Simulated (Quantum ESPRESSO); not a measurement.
## Pt: vibrational entropy S against temperature, fitted and tested on a withheld row

System: Pt, 1 Pt in the cell, space group Fm-3m. Cell as run: a = 2.751, b = 2.751, c = 2.751 Å, angles 60.0, 60.0, 60.0°, 1 atoms. From the study “Pt (Fm-3m): electron-phonon coupling”.

Method: DFT LDA, scalar-relativistic, plane waves, PseudoDojo norm-conserving pseudopotentials (Quantum ESPRESSO 7.5). Settings shared by all rows: cutoff 84 Ry, 16×16×16 k-mesh, Marzari-Vanderbilt occupations, smearing width 0.02 Ry, 4×4×4 q-mesh, acoustic sum rule “crystal”, DOS mesh 20×20×20. These are harmonic frequencies at zero temperature: anharmonic shifts and linewidths and thermal expansion are left out. Spin-orbit coupling is left out, which can matter for the heavy elements here.

Harmonic thermodynamic functions per atom, summed over the density of states scaled to three modes an atom; melting is ignored.

Computed values, one withheld:

```
temperature (K)  vibrational entropy S (J/mol-atom/K)
              0                                  0.00
             50                                  5.16
            100                                 15.50
            200                                 30.36
            300                                     ?
            400                                 46.98
            500                                 52.46
            600                                 56.96
            700                                 60.78
            800                                 64.09
            900                                 67.02
           1000                                 69.64
```

Q: Choose a law, fit it, and give the withheld vibrational entropy S (temperature = 300 K).

**Law.** At high temperature the harmonic entropy is S = 3R [ln(T/θ₀) + 1] + b/T², with kθ₀ the geometric mean of ħω, so S − 3R ln T is a straight line in 1/T² (3R = 24.943 J/(mol K), T in K). Only rows from 300 K up are used. In symbols, S − 3R ln T = c0 + c1 (10⁴/T²), with vibrational entropy S in J/mol-atom/K.

**Fit.** Least squares on 7 rows: the means are 0.026951 for 10⁴/T² and -102.602 for S − 3R ln T; the sums about the means are Sxx = 0.00210642 and Sxy = 0.00788668. So c1 = Sxy/Sxx = 3.7441 and c0 = -102.602 − c1 × 0.026951 = -102.703.

```
temperature (K)    10⁴/T²  S − 3R ln T  computed     fit  computed − fit
            400    0.0625    -102.4675     46.98  46.979           0.001
            500      0.04    -102.5535     52.46  52.460           0.000
            600  0.027778    -102.6012     56.96  56.962          -0.002
            700  0.020408    -102.6262     60.78  60.780           0.000
            800  0.015625    -102.6469     64.09  64.092          -0.002
            900  0.012346    -102.6549     67.02  67.018           0.002
           1000      0.01    -102.6629     69.64  69.637           0.003
```

The intercept is 3R (1 − ln θ₀), so θ₀ = exp(1 − c0/3R) = 167 K, or 116 cm⁻¹.

**Prediction.** At temperature = 300 K, 10⁴/T² = 0.11111, the fit gives S − 3R ln T = -102.2870, so the law predicts 39.985 J/mol-atom/K. The computed value is 39.98 J/mol-atom/K, within one unit of its last digit of the prediction. The row lies beyond the fitted rows, so this is an extrapolation.

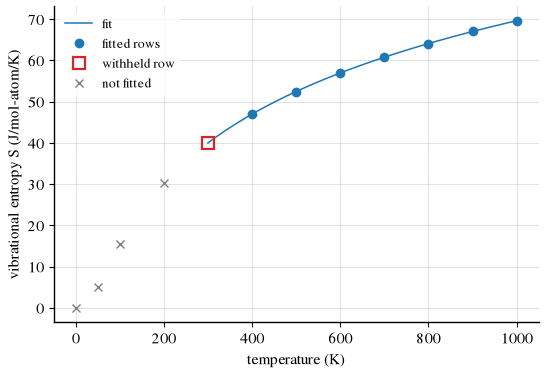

The rows, the fitted law and the withheld row.

Wall times in the study that this comes from, which may hold more runs than are used here (LDA, Pt, 1 atom, k-mesh 16×16×16, cutoff 84 Ry, q-mesh 4×4×4), on shared hosts:

| program | run | hardware | wall time |
| --- | --- | --- | --- |
| Quantum ESPRESSO's ph.x | phonons by linear response | 4 MPI ranks of Arm Neoverse V1 | 58 min |
| Quantum ESPRESSO's matdyn.x | phonon density of states, Eliashberg function | 1 thread of Arm Neoverse V1 | 33 s |

Each time is that of one step. Some steps read the files of earlier runs, which need not all be listed here.

[Host names and launcher messages were left out of these logs when they were recorded.]

[Logs are printed without paths, hosts, clocks, repeated set-up lines and the standing remarks that a program may print on its own settings, such as how far it seeks lower states.]

[Hosts, paths, dates, database ids (printed as entryN), source tags and the programs' standing remarks are cut or masked in the printed files.]
